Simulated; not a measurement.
# Thermal expansion of GaP

GaP (space group F4̄3m, No. 216), with a = 5.506 Å. Computed with PBE phonons from the program in the quasi-harmonic approximation.

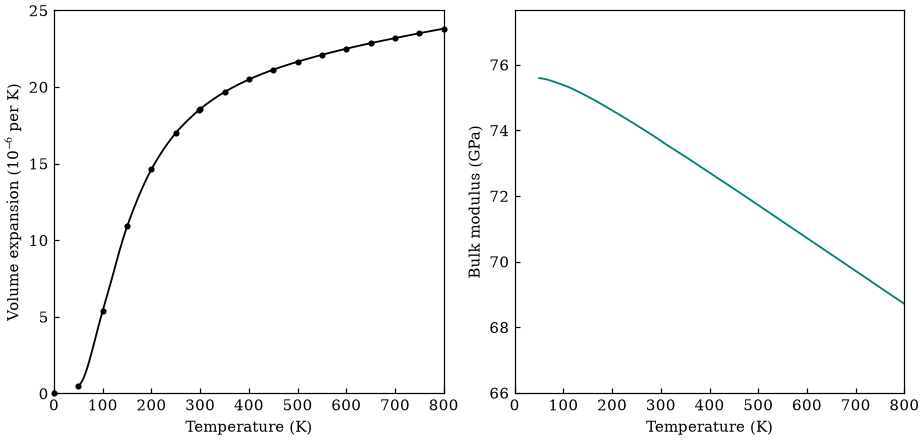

At 300 K the volume grows by 18.6 × 10⁻⁶ per kelvin, which is 6.2 × 10⁻⁶ for a length. The bulk modulus falls from 76 GPa near 0 K to 69 GPa at 800 K. The quasi-harmonic approximation behind this lets the phonons depend on the volume and on nothing else, which fails near melting.

Measured cost: 7.1 min on 4 threads of Arm Neoverse V1, shared host (DFPT phonons and thermal expansion, PBE, GaP, 2 atoms, k-mesh 8×8×8, cutoff 487.2 eV, q-mesh 4×4×4).
